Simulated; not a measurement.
Si8O16F (charge −1): geometry relaxation (part 2 of 2)

Continued. System: Si8O16F (defect cell, 25 atoms in the cell, total charge −1). Method: DFT PBE-D3(BJ), scalar-relativistic, plane waves, PAW, no spin polarisation; cutoff 420 eV, 2×2×3 k-mesh, Gaussian smearing of 0.02 eV. The structure derives from an entry of the Crystallography Open Database. It belongs to a series of runs on one base structure; here: end point A relaxed.

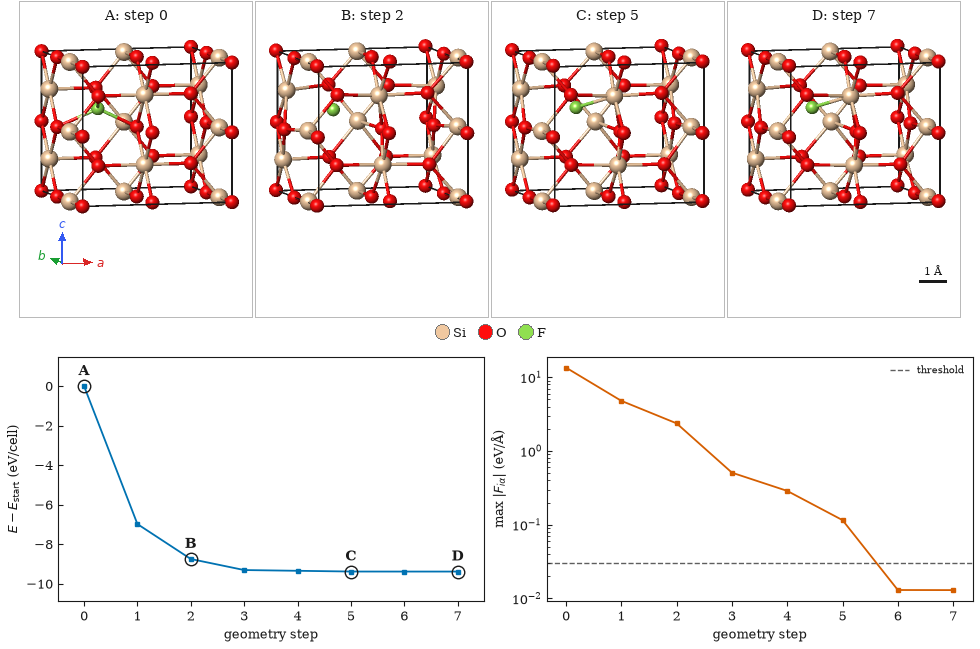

Fig. 1: Frames of the relaxation (ball-and-stick view of the cell of the calculation (origin shifted), seen slightly off an axis) above the curves, on which the letters mark them (the first geometry is step 0 here and step 1 in the log).

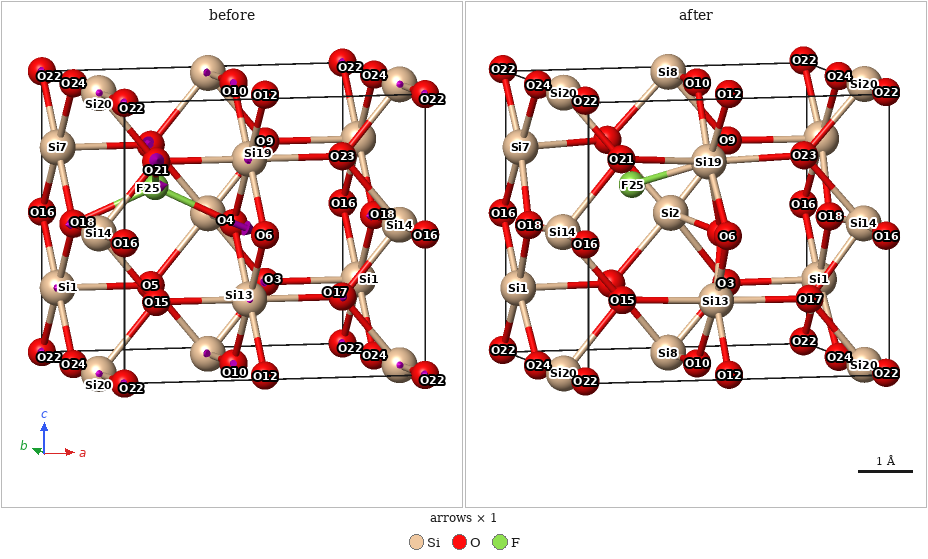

Fig. 2: Before (left) and after (right) the relaxation, at one scale (ball-and-stick view of the cell of the calculation (origin shifted), seen slightly off an axis). The pink arrows give the displacements, at true length. After 7 geometry steps the energy has fallen by 9.377 eV per cell of the calculation. Largest force component: 13 eV/Å at the start, 0.013 eV/Å at the end. O4 moves most: 0.53 Å. Largest moves by element: O 0.53 Å, F 0.25 Å, Si 0.14 Å. The lattice vectors keep their values. Distances before and after: O18–F25 1.691 → 2.084 Å, O21–F25 1.579 → 1.955 Å, Si19–F25 2.114 → 1.769 Å, O11–F25 1.691 → 2.013 Å. Among the angles that change: O4–Si19–O21 90.0° → 118.4°, O4–Si2–O11 90.0° → 116.0°, O21–Si19–O23 180.0° → 159.5°. (Atoms are counted from 1 in the order of the input.)

```
SCF converged after 3 iterations
Free energy (F): -14980.571395 eV
Harris-Foulkes:  -14980.571395 eV  (|F-HF|=6.67e-9)
Internal energy: -14980.571395 eV  (E = F + TS)
E sigma→0 (E₀):  -14980.571395 eV
Fermi energy:    14.535971 eV
--- Per-component energies (eV) ---
  E_band       = 390.806724
  E_kinetic    = 3524.262643
  E_local      = -5178.700620  (includes V_loc(G=0)·N_el)
  E_nonlocal   = 1030.641799
  E_hartree    = 1873.320400
  E_xc         = -1748.284636
  E_vxc        = -2048.289148  (∫ρ·V_xc dr)
  E_paw        = -6854.130187  (= ΣΔE_a)
  E_vpaw       = -683.791897  (= ΣTr[D̂ρ^β])
  E_aug_tail   = 0.043267  (compensation charges beyond the density's cutoff)
  E_ewald      = -7621.610763
  E_disp       = -6.113299  (pairwise vdW)
  E_smearing   = -0.000000  (= −TS)
  E_closure    = -0.000000  (closes the sum)
  E_deformation_potential = -20.145192  (in the stress; not in F)
  Σ components = -14980.571395   (vs F -14980.571395, Δ=0.00e0)
--- Forces (eV/Å), atoms counted from 1 ---
  atom   1  Si     0.00305215     0.00146974    -0.00345433
  atom   2  Si     0.00087734     0.00058556    -0.00558729
  atom   3  O      0.00313066     0.00057870     0.00180659
  atom   4  O      0.00254003     0.00876296     0.00448696
  atom   5  O     -0.00224261    -0.00066273    -0.00005913
  atom   6  O     -0.00347693     0.00096085    -0.00659917
  atom   7  Si     0.00113625     0.00093344    -0.00202814
  atom   8  Si    -0.00918590    -0.00589149     0.00500421
  atom   9  O      0.00073513     0.00208615    -0.00179786
  atom  10  O      0.00173137     0.00201333    -0.00635437
  atom  11  O      0.00138723     0.00534947     0.00714415
  atom  12  O     -0.00169551    -0.00725792     0.00141782
  atom  13  Si    -0.00247029    -0.00536433     0.00917503
  atom  14  Si     0.01048452     0.00959732    -0.00655828
  atom  15  O      0.00234296    -0.00178908     0.00678496
  atom  16  O      0.00453859    -0.00145515    -0.00216129
  atom  17  O     -0.00123288     0.00121525     0.00741637
  atom  18  O     -0.00308939     0.00204227     0.00087169
  atom  19  Si    -0.00143004    -0.00954191    -0.00527673
  atom  20  Si    -0.01163950     0.00233639     0.00260392
  atom  21  O      0.01281267    -0.01299176    -0.00429112
  atom  22  O      0.00283047    -0.00012369     0.00309995
  atom  23  O     -0.00408258     0.00056108    -0.00066930
  atom  24  O     -0.00537726    -0.00125477    -0.00355242
  atom  25  F     -0.00164414     0.00787365    -0.00142110
  max |Σ_I F_I| component: 3.33e-5 eV/Å
--- Relaxed structure (8 steps of the walk, 8 accepted, 0 SCFs on fresh bases) ---
  F+E_penalty+E_count = -14980.57139547 eV   max|allowed force component| = 1.299e-2 eV/Å
  atoms:
    - { symbol: Si, position: [0.48668476566865004, 0.49192675794732477, 0.0007034645963896175] }
    - { symbol: Si, position: [-0.005127380080163002, 0.49606514210952524, 0.2523627358789394] }
    - { symbol: O, position: [0.1864148023825557, 0.5203890664252083, -0.005755509486798179] }
    - { symbol: O, position: [0.08193061369659022, 0.20323071518007918, 0.21182164927293015] }
    - { symbol: O, position: [0.7973524509604197, 0.4981449778715863, 0.006106145811081791] }
    - { symbol: O, position: [-0.0019776813557674244, 0.8157540090464266, 0.24618449143265833] }
    - { symbol: Si, position: [0.49600586280414644, 0.49898915126980864, 0.5009967675288186] }
    - { symbol: Si, position: [-0.0074685437458450465, 0.5175423114127807, 0.7522241295207284] }
    - { symbol: O, position: [0.18767710787025862, 0.5073927252143748, 0.5028959287342336] }
    - { symbol: O, position: [0.002492195465146549, 0.20516227421308164, 0.7487783285153389] }
    - { symbol: O, position: [0.7994005992014963, 0.5519066724954065, 0.5122083099713576] }
    - { symbol: O, position: [0.0022365778179954665, 0.8180563238568909, 0.7517259332637136] }
    - { symbol: Si, position: [0.011485701221258422, 0.007364490936150367, -0.005495381810603332] }
    - { symbol: Si, position: [0.4975894436902314, -0.009012791060129893, 0.25597705241311985] }
    - { symbol: O, position: [0.6983718603959868, 0.0029091092057174084, 0.0061791217467768245] }
    - { symbol: O, position: [0.48894658158012866, 0.6876122790366054, 0.2464892395337422] }
    - { symbol: O, position: [0.31501459998372705, -0.018434669161763756, -0.005834224844625907] }
    - { symbol: O, position: [0.47090860614658314, 0.30445333498190086, 0.24681217095882846] }
    - { symbol: Si, position: [-0.009617822497363277, 0.018486777729919236, 0.4884089326451207] }
    - { symbol: Si, position: [0.49892822574249385, -0.014540448899438868, 0.7529811920867954] }
    - { symbol: O, position: [0.677054138699811, -0.06327213278445692, 0.5160649514814765] }
    - { symbol: O, position: [0.4873206405984394, 0.6813978469908764, 0.7590382877078313] }
    - { symbol: O, position: [0.3000317257815366, -0.006705936315750699, 0.5045314966735988] }
    - { symbol: O, position: [0.4985868815113286, 0.29655311353226976, 0.746556863803716] }
    - { symbol: F, position: [0.7924927464603538, 0.22741779876560597, 0.3895293225648313] }
```

Trajectory as extended XYZ (Å, eV, eV/Å), 4 of the 8 frames kept, from step=1 to step=8
```
25
Lattice="-4.1501 -4.1501 0.0000 4.1501 -4.1501 0.0000 0.0000 0.0000 5.3150" Properties=species:S:1:pos:R:3:forces:R:3 step=1 energy=-14971.19446
Si    0.0000   -4.1501    0.0000   -0.4768   0.7291   0.6695
Si    2.0751   -2.0751    1.3288   -0.0524   1.3518   0.5033
O     1.2845   -2.8656    0.0000   -0.1245  -0.6163  -0.3643
O     0.7906   -0.7906    1.3288  -10.5204  -7.2257  -6.6220
O    -1.2845   -5.4346    0.0000    0.7828   0.5409  -0.1821
O     3.3595   -3.3595    1.3288   -1.0765   0.8531  -0.2272
Si    0.0000   -4.1501    2.6575   -1.2922  -0.0801  -0.4538
Si    2.0751   -2.0751    3.9863    0.7279   0.5328  -0.7299
O     1.2845   -2.8656    2.6575   -0.8126  -1.0248   0.1964
O     0.7906   -0.7906    3.9863    0.4701  -0.8329   0.3203
O    -1.2845   -5.4346    2.6575    5.8777  -8.8374   4.7565
O     3.3595   -3.3595    3.9863   -0.6816   0.1725   0.3946
Si    0.0000    0.0000    0.0000    0.5794  -0.8728   0.7971
Si   -2.0751   -2.0751    1.3288   -0.0882  -1.2594   0.6190
O    -2.8656   -2.8656    0.0000   -0.8049  -0.5243  -0.1723
O     0.7906   -4.9407    1.3288    0.9954  -0.7691  -0.2224
O    -1.2845   -1.2845    0.0000    0.0827   0.6083  -0.4010
O    -0.7906   -3.3595    1.3288    8.8333   5.2272  -5.1204
Si    0.0000    0.0000    2.6575    1.4679  -0.0101  -0.5102
Si   -2.0751   -2.0751    3.9863   -0.9864  -0.5400  -0.9340
O    -2.8656   -2.8656    2.6575   -7.8610  13.4939   7.4551
O     0.7906   -4.9407    3.9863    0.5239   0.0849   0.5089
O    -1.2845   -1.2845    2.6575    0.9055   1.0870   0.1877
O    -0.7906   -3.3595    3.9863   -0.5004   0.8345   0.2820
F    -2.1329   -4.1149    2.0276    4.0308  -2.9237  -0.7511
25
Lattice="-4.1501 -4.1501 0.0000 4.1501 -4.1501 0.0000 0.0000 0.0000 5.3150" Properties=species:S:1:pos:R:3:forces:R:3 step=3 energy=-14979.93648
Si    0.0160   -4.0087   -0.0149    1.7658  -1.1164  -0.3243
Si    2.1166   -1.9863    1.3701   -0.2384  -2.2350  -0.3158
O     1.4055   -2.8867   -0.0284   -0.4671   0.4630   0.2619
O     0.5507   -1.0748    1.2415    0.5545  -0.2441   0.0857
O    -1.2350   -5.3404    0.0316   -0.0974  -0.0447   0.0839
O     3.3530   -3.3902    1.3028    0.4943  -0.1647   0.2263
Si   -0.0855   -4.1009    2.6231    2.2662  -0.3588   0.3096
Si    2.2118   -2.0909    4.0089   -0.9106  -1.8506   0.3678
O     1.3250   -2.8838    2.6945    0.0536   0.4671  -0.3082
O     0.8715   -0.8548    3.9698    0.1027   0.1096  -0.2764
O    -1.0282   -5.6486    2.7468    0.2929   0.4485  -0.1061
O     3.3528   -3.4674    4.0217    0.4569   0.3766  -0.2610
Si   -0.0142   -0.1383   -0.0115   -2.0061   1.1295  -0.4572
Si   -2.1307   -2.1610    1.3646    0.4955   2.2804  -0.3355
O    -2.9186   -2.9536    0.0188    0.0321  -0.0505   0.2128
O     0.8016   -4.9037    1.2988   -0.4586   0.0789   0.2570
O    -1.4045   -1.2666   -0.0365    0.4223  -0.4740   0.3324
O    -0.5639   -3.0935    1.2478   -0.5026   0.2602   0.0629
Si    0.1022   -0.0487    2.6216   -2.3676   0.4203   0.2587
Si   -2.2149   -2.0575    3.9977    1.1420   1.9547   0.4872
O    -3.1368   -2.6298    2.7418   -0.3923  -0.3840   0.0991
O     0.7942   -4.8295    4.0225   -0.3908  -0.3719  -0.2825
O    -1.3277   -1.2602    2.6864   -0.0782  -0.5573  -0.2235
O    -0.8771   -3.3006    3.9619   -0.0642  -0.0334  -0.2024
F    -2.0968   -4.1402    1.9814   -0.1048  -0.1035   0.0477
25
Lattice="-4.1501 -4.1501 0.0000 4.1501 -4.1501 0.0000 0.0000 0.0000 5.3150" Properties=species:S:1:pos:R:3:forces:R:3 step=6 energy=-14980.57005
Si    0.0194   -4.0634    0.0037   -0.0115   0.0042   0.0193
Si    2.0806   -2.0477    1.3393    0.0334  -0.0020  -0.0582
O     1.3868   -2.9378   -0.0324   -0.0014   0.0070   0.0200
O     0.5123   -1.1852    1.1263   -0.0044  -0.0109   0.0434
O    -1.2432   -5.3792    0.0321    0.0084   0.0038   0.0051
O     3.3971   -3.3783    1.3079   -0.0071  -0.0104   0.0120
Si    0.0113   -4.1306    2.6633    0.0000  -0.0083  -0.0338
Si    2.1773   -2.1191    3.9966    0.0185  -0.0143   0.0371
O     1.3263   -2.8903    2.6729    0.0214   0.0177  -0.0046
O     0.8424   -0.8649    3.9811    0.0004   0.0086  -0.0518
O    -1.0374   -5.6046    2.7177   -0.0188   0.0129  -0.0145
O     3.3892   -3.4042    3.9952   -0.0276  -0.0070   0.0082
Si   -0.0118   -0.0792   -0.0282   -0.0342   0.0060  -0.0377
Si   -2.1037   -2.0284    1.3618    0.0055   0.0051   0.0055
O    -2.8852   -2.9091    0.0322    0.0047  -0.0097   0.0097
O     0.8244   -4.8835    1.3089   -0.0260   0.0140   0.0101
O    -1.3807   -1.2307   -0.0291    0.0080   0.0106   0.0054
O    -0.6916   -3.2200    1.3121    0.0467   0.0317  -0.0215
Si    0.1215   -0.0361    2.5961   -0.0476   0.0154   0.0467
Si   -2.1285   -2.0074    4.0023   -0.0566  -0.0108  -0.0041
O    -3.0784   -2.5364    2.7461    0.0078   0.0544   0.0342
O     0.8023   -4.8509    4.0357    0.0060   0.0099  -0.0051
O    -1.2712   -1.2165    2.6807    0.0236   0.0097   0.0002
O    -0.8405   -3.2996    3.9680    0.0192  -0.0220  -0.0092
F    -2.3516   -4.2132    2.0727    0.0315  -0.1154  -0.0164
25
Lattice="-4.1501 -4.1501 0.0000 4.1501 -4.1501 0.0000 0.0000 0.0000 5.3150" Properties=species:S:1:pos:R:3:forces:R:3 step=8 energy=-14980.57140
Si    0.0218   -4.0613    0.0037    0.0031   0.0015  -0.0035
Si    2.0800   -2.0374    1.3413    0.0009   0.0006  -0.0056
O     1.3860   -2.9333   -0.0306    0.0031   0.0006   0.0018
O     0.5034   -1.1834    1.1258    0.0025   0.0088   0.0045
O    -1.2417   -5.3764    0.0325   -0.0022  -0.0007  -0.0001
O     3.3937   -3.3773    1.3085   -0.0035   0.0010  -0.0066
Si    0.0124   -4.1293    2.6628    0.0011   0.0009  -0.0020
Si    2.1788   -2.1169    3.9981   -0.0092  -0.0059   0.0050
O     1.3269   -2.8846    2.6729    0.0007   0.0021  -0.0018
O     0.8411   -0.8618    3.9798    0.0017   0.0020  -0.0064
O    -1.0271   -5.6081    2.7224    0.0014   0.0053   0.0071
O     3.3857   -3.4043    3.9954   -0.0017  -0.0073   0.0014
Si   -0.0171   -0.0782   -0.0292   -0.0025  -0.0054   0.0092
Si   -2.1025   -2.0276    1.3605    0.0105   0.0096  -0.0066
O    -2.8862   -2.9104    0.0328    0.0023  -0.0018   0.0068
O     0.8245   -4.8828    1.3101    0.0045  -0.0015  -0.0022
O    -1.3838   -1.2308   -0.0310   -0.0012   0.0012   0.0074
O    -0.6908   -3.2178    1.3118   -0.0031   0.0020   0.0009
Si    0.1166   -0.0368    2.5959   -0.0014  -0.0095  -0.0053
Si   -2.1309   -2.0103    4.0021   -0.0116   0.0023   0.0026
O    -3.0724   -2.5473    2.7429    0.0128  -0.0130  -0.0043
O     0.8054   -4.8503    4.0343    0.0028  -0.0001   0.0031
O    -1.2730   -1.2173    2.6816   -0.0041   0.0006  -0.0007
O    -0.8385   -3.2999    3.9680   -0.0054  -0.0013  -0.0036
F    -2.3451   -4.2327    2.0703   -0.0016   0.0079  -0.0014
```

Results in brief

```csv
quantity,value
outcome,converged
electrons treated,136
free energy,−14980.5714 eV
Fermi energy,14.536 eV
final volume,183.08 Å³
largest force (length of the vector) at the end,0.019 eV/Å
wall time,27 s (CPU time 51 s)
peak memory,0.58 GiB
```

Notes

The k-point mesh may be coarse for a cell of this size, so the results may not be converged.

Hardware used: 2 threads of Intel Xeon Platinum 8375C (Ice Lake). The host was shared with other jobs. The program was a development build.
